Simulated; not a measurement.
# ε₂ of SnS by PBEsol, r²SCAN and LDA

SnS, orthorhombic, space group Pnma (No. 62); a = 11.200 Å, b = 3.987 Å and c = 4.334 Å. The same cell was run with PBEsol, r²SCAN and LDA on 4 × 8 × 6 k-points with the bands interpolated in between, for independent particles. The plot shows ε₂ for a field along the crystal's 4.33 Å period.

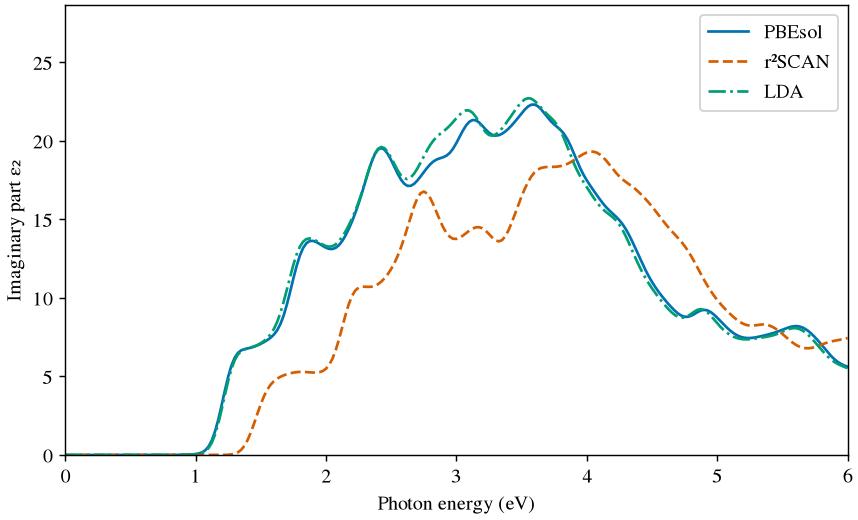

| functional | smallest vertical gap (eV) | ε∞, field along the crystal's 4.33 Å period |
| --- | --- | --- |
| PBEsol | 0.86 | 16.30 |
| r²SCAN | 1.21 | 12.99 |
| LDA | 0.89 | 16.44 |

r²SCAN opens the widest vertical gap, 1.21 eV, 0.35 eV more than PBEsol, and has the lowest ε∞. Local fields are left out. All of these functionals as a rule give too small a gap. Spin–orbit coupling, sizeable for Sn, isn't included.

Values given without a source come from calculations.

What the underlying runs cost (SCF, optical response and bands, SnS, 8 atoms, k-mesh 2×6×5, dense mesh 4×8×6), all on 4 threads of Intel Xeon Platinum 8488C (Sapphire Rapids), shared host:

| level | cutoff | wall time |
| --- | --- | --- |
| PBEsol | 420 eV | 73 s |
| LDA | 420 eV | 71 s |
| r2SCAN | 500 eV | 2 min |
